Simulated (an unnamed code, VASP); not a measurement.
# CaF2 (Fluorite): VASP beside the unnamed code

Aim: how closely do two programs agree when they are given the same cell, functional and k mesh?

Main program and level: unnamed code; plane waves, with VASP 6.6.1 beside it; G0W0 gap at PBE.

## Step 1: The structure

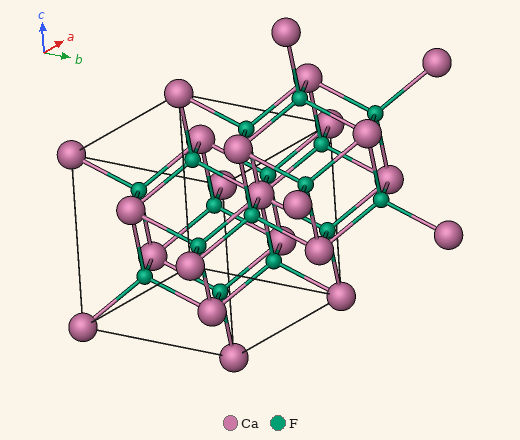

The starting structure, seen from a free direction (calcium pink, fluorine teal). 2×1×1 cells are drawn. This picture shows the conventional cell, with its axes. Some periodic images of atoms are drawn too.

## Step 2: VASP: G0W0 gap, PBE

Quasiparticle shifts depend on high empty states and on the cores, so they are the hardest test of two PAW sets.

Lines of VASP's logs that name or quote its potential files are left out.

INCAR reads:

```
SYSTEM = CaF2
PREC = Accurate
ENCUT = 520
ISMEAR = 0
SIGMA = 0.01
LREAL = .FALSE.
GGA = PE
NBANDS = 176
ALGO = EVGW0
NELMGW = 1
ENCUTGW = 150
NOMEGA = 48
PRECFOCK = Fast
NBANDSGW = 24
LWAVE = .FALSE.
LCHARG = .FALSE.
```

POSCAR reads:

```
CaF2
1.0
    0.0000000000      2.7845626180      2.7845626180
    2.7845626180      0.0000000000      2.7845626180
    2.7845626180      2.7845626180      0.0000000000
Ca F
1 2
Direct
    0.0000000000      0.0000000000      0.0000000000
    0.7500000000      0.7500000000      0.7500000000
    0.2500000000      0.2500000000      0.2500000000
```

KPOINTS reads:

```
Automatic mesh
0
Gamma
6 6 6
0 0 0
```

The projector-augmented-wave data sets are Ca_sv_GW and F_GW (PBE family, release 64).

The run is started by

```
> mpirun -np 8 vasp_std
```

Numbers of over 12 decimals in the logs are rounded to 6 here.

The program printed:

```text
[banner, memory and clock lines left out]
running    8 mpi-ranks, on    1 nodes
 distrk:  each k-point on    8 cores,    1 groups
 distr:  one band on    1 cores,    8 groups

 POSCAR found type information on POSCAR CaF
 POSCAR found :  2 types and       3 ions
|                                                                             |
|           W    W    AA    RRRRR   N    N  II  N    N   GGGG   !!!           |
|           W    W   A  A   R    R  NN   N  II  NN   N  G    G  !!!           |
|           W    W  A    A  R    R  N N  N  II  N N  N  G       !!!           |
|           W WW W  AAAAAA  RRRRR   N  N N  II  N  N N  G  GGG   !            |
|           WW  WW  A    A  R   R   N   NN  II  N   NN  G    G                |
|           W    W  A    A  R    R  N    N  II  N    N   GGGG   !!!           |
|                                                                             |
|     For optimal performance we recommend to set                             |
|       NCORE = 2 up to number-of-cores-per-socket                            |
|     NCORE specifies how many cores store one orbital (NPAR=cpu/NCORE).      |
|     This setting can greatly improve the performance of VASP for DFT.       |
|     The default, NCORE=1 might be grossly inefficient on modern             |
|     multi-core architectures or massively parallel machines. Do your        |
|     Unfortunately you need to use the default for GW and RPA                |
|     calculations (for HF NCORE is supported but not extensively tested      |
|     yet).                                                                   |
|                                                                             |

|                                                                             |
|           W    W    AA    RRRRR   N    N  II  N    N   GGGG   !!!           |
|           W    W   A  A   R    R  NN   N  II  NN   N  G    G  !!!           |
|           W    W  A    A  R    R  N N  N  II  N N  N  G       !!!           |
|           W WW W  AAAAAA  RRRRR   N  N N  II  N  N N  G  GGG   !            |
|           WW  WW  A    A  R   R   N   NN  II  N   NN  G    G                |
|           W    W  A    A  R    R  N    N  II  N    N   GGGG   !!!           |
|                                                                             |
|     The default for ENCUTGWSOFT is different in this version of VASP.       |
|     please manually set ENCUTGWSOFT =150 in the INCAR file.                 |
|                                                                             |

 LDA part: xc-table for (Slater+PW92), standard interpolation
 found WAVECAR, reading the header
 POSCAR, INCAR and KPOINTS ok, starting setup
 FFT: planning ... GRIDC
 FFT: planning ... GRID_SOFT
 FFT: planning ... GRID
 reading WAVECAR
 the WAVECAR file was read successfully
 initial charge from wavefunction

 The Fermi energy was updated, please check that it is located mid-gap
 values below the HOMO (VB) or above the LUMO (CB) will cause erroneous energies
 E-fermi :   4.0591

 calculate exact exchange contribution
 the WAVEDER file was read successfully
energies w=
    0.000    0.000    1.264    0.000    2.523    0.000    3.771    0.000
    5.006    0.000    6.224    0.000    7.422    0.000    8.598    0.000
    9.753    0.000   10.887    0.000   12.000    0.000   13.096    0.000
   14.175    0.000   15.242    0.000   16.298    0.000   17.349    0.000
   18.397    0.000   19.447    0.000   20.502    0.000   21.569    0.000
   22.652    0.000   23.757    0.000   24.890    0.000   26.058    0.000
   27.270    0.000   28.533    0.000   29.859    0.000   31.259    0.000
   32.748    0.000   34.343    0.000   36.063    0.000   37.935    0.000
   39.988    0.000   42.261    0.000   44.804    0.000   47.677    0.000
   50.965    0.000   54.777    0.000   59.263    0.000   64.633    0.000
   71.191    0.000   79.390    0.000   89.942    0.000  104.029    0.000
  123.765    0.000  153.339    0.000  202.403    0.000  299.271    0.000
 responsefunction array rank=     192
 LDA part: xc-table for (Slater+PW92), standard interpolation

 allocating   6 responsefunctions rank=   192
 shmem allocating  48 responsefunctions rank=   192
 response function shared by NCSHMEM nodes    1
 Doing            6  frequencies on each core in blocks of           48
NQ=   1    0.0000    0.0000    0.0000,
|.........|.........|.........|.........|.........|.........|.........|.........
 performed        985000 updates of chi_q(r,r)
 total number of BLAS operations        225.14 Gflops
NQ=   2    0.1667    0.0000    0.0000,
|.........|.........|.........|.........|.........|.........|.........|.........
 performed       2747000 updates of chi_q(r,r)
 total number of BLAS operations        642.29 Gflops
NQ=   3    0.3333    0.0000    0.0000,
|.........|.........|.........|.........|.........|.........|.........|.........
 performed       4509000 updates of chi_q(r,r)
 total number of BLAS operations       1114.50 Gflops
NQ=   4    0.5000    0.0000    0.0000,
|.........|.........|.........|.........|.........|.........|.........|.........
 performed       5849000 updates of chi_q(r,r)
 total number of BLAS operations       1461.87 Gflops
NQ=   5    0.1667    0.1667    0.0000,
|.........|.........|.........|.........|.........|.........|.........|.........
 performed       7417000 updates of chi_q(r,r)
 total number of BLAS operations       1837.36 Gflops
NQ=   6    0.3333    0.1667    0.0000,
|.........|.........|.........|.........|.........|.........|.........|.........
 performed       9889000 updates of chi_q(r,r)
 total number of BLAS operations       2463.99 Gflops
NQ=   7    0.5000    0.1667    0.0000,
|.........|.........|.........|.........|.........|.........|.........|.........
 performed      12361000 updates of chi_q(r,r)
 total number of BLAS operations       3090.62 Gflops
NQ=   8   -0.3333    0.1667    0.0000,
|.........|.........|.........|.........|.........|.........|.........|.........
 performed      14833000 updates of chi_q(r,r)
 total number of BLAS operations       3724.31 Gflops
NQ=   9   -0.1667    0.1667    0.0000,
|.........|.........|.........|.........|.........|.........|.........|.........
 performed      16865000 updates of chi_q(r,r)
 total number of BLAS operations       4216.70 Gflops
NQ=  10    0.3333    0.3333    0.0000,
|.........|.........|.........|.........|.........|.........|.........|.........
 performed      18433000 updates of chi_q(r,r)
 total number of BLAS operations       4596.54 Gflops
NQ=  11    0.5000    0.3333    0.0000,
|.........|.........|.........|.........|.........|.........|.........|.........
 performed      20905000 updates of chi_q(r,r)
 total number of BLAS operations       5266.13 Gflops
NQ=  12   -0.3333    0.3333    0.0000,
|.........|.........|.........|.........|.........|.........|.........|.........
 performed      22937000 updates of chi_q(r,r)
 total number of BLAS operations       5828.77 Gflops
NQ=  13    0.5000    0.5000    0.0000,
|.........|.........|.........|.........|.........|.........|.........|.........
 performed      24175000 updates of chi_q(r,r)
 total number of BLAS operations       6186.53 Gflops
NQ=  14    0.5000    0.3333    0.1667,
|.........|.........|.........|.........|.........|.........|.........|.........
 performed      26664000 updates of chi_q(r,r)
 total number of BLAS operations       6860.70 Gflops
NQ=  15   -0.3333    0.3333    0.1667,
|.........|.........|.........|.........|.........|.........|.........|.........
 performed      28933000 updates of chi_q(r,r)
 total number of BLAS operations       7448.93 Gflops
NQ=  16   -0.3333    0.5000    0.1667,
|.........|.........|.........|.........|.........|.........|.........|.........
 performed      30965000 updates of chi_q(r,r)
 total number of BLAS operations       8023.74 Gflops
 resolving degeneracies of screened two electron integrals

 calculate QP shifts <psi_nk| G(iteration)W_0 |psi_nk>: iteration 1
 entering main loop
```

Parts of OUTCAR (step 2):

```text
ion  position               nearest neighbor table
   1  0.000  0.000  0.000-   2 2.41   2 2.41   2 2.41   2 2.41   3 2.41   3 2.41   3 2.41   3 2.41

  LATTYP: Found a face centered cubic cell.
 ALAT       =     5.5691252360

 Subroutine GETGRP returns: Found 48 space group operations
 (whereof 48 operations were pure point group operations)

The static configuration has the point symmetry O_h .

 Found     16 irreducible k-points:

   k-points           NKPTS =     16   k-points in BZ     NKDIM =    216   number of bands    NBANDS=    176

   dimension x,y,z NGX =    30 NGY =   30 NGZ =   30
   dimension x,y,z NGXF=    60 NGYF=   60 NGZF=   60

   ENCUT  =  520.0 eV  38.22 Ry    6.18 a.u.   7.32  7.32  7.32*2*pi/ulx,y,z

   NELECT =      24.0000    total number of electrons

  energy-cutoff  :      520.00
  volume of cell :       43.18
      direct lattice vectors                 reciprocal lattice vectors
     0.000000000  2.784562618  2.784562618    -0.179561414  0.179561414  0.179561414
     2.784562618  0.000000000  2.784562618     0.179561414 -0.179561414  0.179561414
     2.784562618  2.784562618  0.000000000     0.179561414  0.179561414 -0.179561414

 k-points in reciprocal lattice and weights: Automatic mesh
   0.00000000  0.00000000  0.00000000       0.005
   0.16666667  0.00000000  0.00000000       0.037
   0.33333333  0.00000000  0.00000000       0.037
   0.50000000  0.00000000  0.00000000       0.019
   0.16666667  0.16666667  0.00000000       0.028
   0.33333333  0.16666667  0.00000000       0.111
   0.50000000  0.16666667  0.00000000       0.111
  -0.33333333  0.16666667  0.00000000       0.111
  -0.16666667  0.16666667  0.00000000       0.056
[...]
-0.33333333  0.33333333  0.16666667       0.111
  -0.33333333  0.50000000  0.16666667       0.056

 E-fermi :   4.0591

 QP shifts <psi_nk| G(iteration)W_0 |psi_nk>: iteration 1
 for sc-GW calculations column KS-energies equals QP-energies in previous step
 and V_xc(KS)=  KS-energies - (<T + V_ion + V_H > + <T+V_H+V_ion>^1  + <V_x>^1)
 k-point   1 :       0.0000    0.0000    0.0000
  band No.  KS-energies  QP-energies   sigma(KS)   V_xc(KS)     V^pw_x(r,r')   Z            occupation Imag(sigma)
    ...
      9      -1.3500      -3.7248     -23.1229     -20.0446     -27.9245       0.7714       2.0000       0.2113
     10       0.3351      -1.8474     -25.2606     -22.4734     -30.1823       0.7830       2.0000       0.1762
     11       0.3351      -1.8474     -25.2606     -22.4734     -30.1823       0.7830       2.0000       0.1762
     12       0.3351      -1.8474     -25.2606     -22.4734     -30.1823       0.7830       2.0000       0.1762
     13       7.5357       8.5151      -7.8792      -8.9946      -4.7955       0.8781       0.0000      -0.0900
     14       9.5183      12.6637     -10.6231     -14.3510      -6.6756       0.8437       0.0000      -0.1381
     15       9.5183      12.6637     -10.6231     -14.3510      -6.6756       0.8437       0.0000      -0.1381
     16      11.3526      15.0393     -13.7227     -18.2088      -9.8344       0.8218       0.0000      -0.1724
    ...

 k-point   2 :       0.1667    0.0000    0.0000
  band No.  KS-energies  QP-energies   sigma(KS)   V_xc(KS)     V^pw_x(r,r')   Z            occupation Imag(sigma)
    ...
      9      -1.1619      -3.5359     -23.3358     -20.2733     -28.1370       0.7752       2.0000       0.2055
     10       0.0574      -2.1660     -24.6474     -21.7990     -29.4796       0.7806       2.0000       0.1790
     11       0.2206      -1.9745     -25.0763     -22.2658     -29.9784       0.7810       2.0000       0.1777
     12       0.2206      -1.9745     -25.0763     -22.2658     -29.9784       0.7810       2.0000       0.1777
     13       8.1902       9.2580      -8.4564      -9.6804      -5.4392       0.8724       0.0000      -0.0914
     14       9.5649      12.7045     -10.7485     -14.4778      -6.8253       0.8419       0.0000      -0.1384
     15       9.5649      12.7045     -10.7485     -14.4778      -6.8253       0.8419       0.0000      -0.1384
     16      11.1355      14.7589     -13.3144     -17.6901      -9.4127       0.8281       0.0000      -0.1666
    ...

 k-point   3 :       0.3333    0.0000    0.0000
  band No.  KS-energies  QP-energies   sigma(KS)   V_xc(KS)     V^pw_x(r,r')   Z            occupation Imag(sigma)
    ...
      9      -0.8003      -3.1648     -23.7031     -20.6703     -28.5056       0.7796       2.0000       0.1959
     10      -0.4014      -2.7048     -23.9346     -20.9813     -28.7121       0.7800       2.0000       0.1876
     11      -0.0387      -2.2741     -24.7569     -21.8855     -29.6420       0.7785       2.0000       0.1825
     12      -0.0387      -2.2741     -24.7569     -21.8855     -29.6420       0.7785       2.0000       0.1825
     13       9.4012      11.0806      -9.4156     -11.3616      -6.1899       0.8630       0.0000      -0.1066
     14       9.6584      12.8077     -10.9224     -14.6700      -7.0191       0.8403       0.0000      -0.1395
     15       9.6584      12.8077     -10.9224     -14.6700      -7.0191       0.8403       0.0000      -0.1395
     16      10.9670      13.9471     -11.9825     -15.5372      -8.2917       0.8384       0.0000      -0.1509
    ...

 k-point   4 :       0.5000    0.0000    0.0000
  band No.  KS-energies  QP-energies   sigma(KS)   V_xc(KS)     V^pw_x(r,r')   Z            occupation Imag(sigma)
    ...
      9      -0.6369      -2.9837     -23.8438     -20.8330     -28.6641       0.7795       2.0000       0.1944
     10      -0.5872      -2.9379     -23.7273     -20.7163     -28.4896       0.7807       2.0000       0.1896
     11      -0.2168      -2.4861     -24.6557     -21.7350     -29.5610       0.7770       2.0000       0.1868
     12      -0.2168      -2.4861     -24.6557     -21.7350     -29.5610       0.7770       2.0000       0.1868
     13       9.7050      12.8668     -10.9666     -14.7312      -7.0581       0.8399       0.0000      -0.1405
     14       9.7050      12.8668     -10.9666     -14.7312      -7.0581       0.8399       0.0000      -0.1405
     15       9.9570      13.0934     -11.6667     -15.3768      -7.8229       0.8454       0.0000      -0.1368
     16      11.0164      12.0845      -8.1866      -9.4239      -5.2100       0.8632       0.0000      -0.1128
    ...

[... 4 further parts left out ...]
```

(Part 1 of 2 ends here.)

[Lines on the potential files, build, host, timing and source positions are cut from VASP's logs without a mark.]

[Logs are printed without paths, hosts, clocks, repeated set-up lines and the standing remarks that a program may print on its own settings, such as how far it seeks lower states.]

[Hosts, paths, dates, database ids (printed as entryN), source tags and the programs' standing remarks are cut or masked in the printed files.]
